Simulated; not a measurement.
**BH₂− (triplet): trial inputs and their diagnosis at distance B1–H2 = 3.342 Å**

2 inputs are run for BH₂− (triplet) as typed; the log has to tell whether the result can be used and what must change.

Computed with an electronic-structure code, Gaussian basis. Level: the settings change from run to run.

16 further runs of the same task are left out: 3 for a known fault of the program, 13 that didn't finish.

## Step 1: What is computed

The geometry derives from a PBE0/def2-TZVPD stationary point (not a proven minimum). One bond is set to the value named and the two fragments are kept rigid.

3 atoms, charge -1, spin multiplicity 3.

Atoms are counted from 1 here; the program's logs count them from 0.

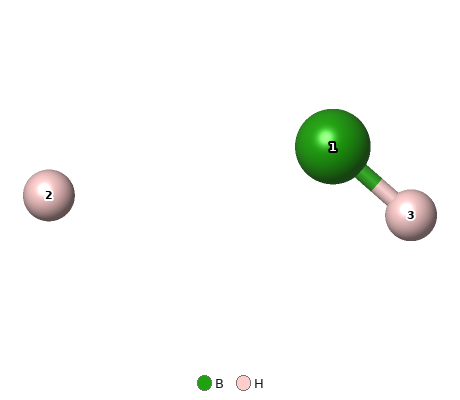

The geometry (boron green, hydrogen pink); atoms are numbered from 1 in the order of the file.

## Step 2: Attempt 1

Contents of in.yaml:

```yaml
crystal:
  periodic: [false, false, false]
  atoms:
    - {symbol: B, position_ang: [0.000000, -0.154124, 0.151239]}
    - {symbol: H, position_ang: [0.000000, 1.286150, -2.864482]}
    - {symbol: H, position_ang: [0.000000, 0.366960, 1.242312]}
basis:
  gaussian: {orbitals: STO-3G}
total_charge: -1
magnetization: {spin_polarized: false, initial_magnetization: 2}
correlation: {method: bccd, electrons: all}
nroots: 3
output: {forces: true}
```

Run with:

```sh
dft run in.yaml --threads 1 --pin off --events-out ev --progress --plain --max-ram 2393MiB
```

What it wrote:

```text
Error: YAML parse error: error: line 12 column 1: unknown field `nroots`, expected one of crystal, accuracy, basis, kpoints, hamiltonian, magnetization, projection, total_charge, correlation, batch, efield, external_charges, scf, relax, neb, saddle, md, ramp, phonons, dielectric, real_time, elastic, magnetic_configurations, gw, evaluate, workflow, output, checkpoint, execution
  --> <input>:12:1
   |
10 | magnetization: {spin_polarized: false, initial_magnetization: 2}
11 | correlation: {method: bccd, electrons: all}
12 | nroots: 3
   | ^ unknown field `nroots`, expected one of crystal, accuracy, basis, kpoints, hamiltonian, magnetization, projection, total_charge, correlation, batch, efield, external_charges, scf, relax, neb, saddle, md, ramp, phonons, dielectric, real_time, elastic, magnetic_configurations, gw, evaluate, workflow, output, checkpoint, execution
13 | output: {forces: true}
   |
```

Run time: 0.03 s. Hardware: 1 thread of Arm Neoverse V2, shared host.

What is wrong: The run was refused. The input holds a key that the program doesn't read here. Cure: remove it or spell it as the reference does.

## Step 3: Attempt 2

Contents of in.yaml:

```yaml
crystal:
  periodic: [false, false, false]
  atoms:
    - {symbol: B, position_ang: [0.000000, -0.291248, 0.285796]}
    - {symbol: H, position_ang: [0.000000, 2.430438, -5.413012]}
    - {symbol: H, position_ang: [0.000000, 0.693444, 2.347597]}
basis:
  gaussian: {orbitals: cc-pVTZ-DK}
total_charge: -1
magnetization: {spin_polarized: false, initial_magnetization: 2}
correlation: {method: bccd, electrons: outside_noble_gas}
```

Launched as before.

What it wrote, cut to the lines that bear on the results:

```text
Functional definition: HF
  name "HF"
  cite "Fock, Z. Phys. 61, 126 (1930) doi:10.1007/BF01340294"
  parent pbe
[...]
312 factors; integrals over basis functions are off by at most 8.2e-4 eV
[...]
mean field -695.16695206 eV, -25.5469142873 hartree, gradient 1.3e-10 eV, S^2 2.000000; 20 other end points of the search recorded, 0 dependent functions left out
[...]
determinant -695.16695206 eV, -25.5469142873 hartree, with singles and doubles -698.35814351 eV, -25.6641884097 hartree
determinant -695.16676095 eV, -25.5469072640 hartree, with singles and doubles -698.35793943 eV, -25.6641809102 hartree
determinant -693.91847210 eV, -25.5010334948 hartree, with singles and doubles -696.81450016 eV, -25.6074605630 hartree
determinant -693.88400086 eV, -25.4997667000 hartree, with singles and doubles -696.78214641 eV, -25.6062715847 hartree
[...]
determinant -692.79544841 eV, -25.4597631354 hartree, with singles and doubles -695.72907797 eV, -25.5675720334 hartree
determinant -692.79347642 eV, -25.4596906662 hartree, with singles and doubles -695.73127900 eV, -25.5676529198 hartree
determinant -695.16695206 eV, -25.5469142873 hartree, with singles and doubles -698.25799682 eV, -25.6605080868 hartree
determinant -695.16676095 eV, -25.5469072640 hartree, with singles and doubles -698.25776732 eV, -25.6604996528 hartree
1 core orbitals not correlated: weight in the atoms' cores, before any rotation towards them, 1.000 or more for the frozen orbitals, at most 0.000 for the correlated occupied ones
reference -695.16695206 eV, -25.5469142873 hartree; 4, 2 occupied and 53, 55 virtual orbitals, 312 factors
second order -2.25113559 eV of doubles, -0.06243524 eV of singles
cycle   1  -3.08896520 eV  change    2.1e-3 eV  update   1.6e-2
[...]
cycle  12  -3.08148801 eV  change    2.2e-6 eV  update   4.9e-6
Total energy: -698.24844008 eV, -25.6601568831 hartree
Relativity: scalar
```

Run time: 7 s. Hardware: 1 thread of Arm Neoverse V2, shared host.

**Diagnosis.** The run converged, which proves nothing about the input. The coordinates are scaled by the bohr-ångström factor. The shortest distance is 2.28 Å, against 1.21 Å in the geometry of step 1. Its energy belongs to another geometry. Cure: restore the coordinates in ångström.

## Step 4: How the runs ended

```tsv
attempt	level	ended	cause	time
1	BCCD on ROHF/STO-3G	refused	the input holds a key that the program doesn't read here	0.03 s
2	BCCD on ROHF/cc-pVTZ-DK	converged	the coordinates are scaled by the bohr-ångström factor	7 s
```

1 refused, 1 converged. The input that converges on a wrong geometry or spin is the dangerous one: no error points at it, so geometry and ⟨S²⟩ have to be checked.
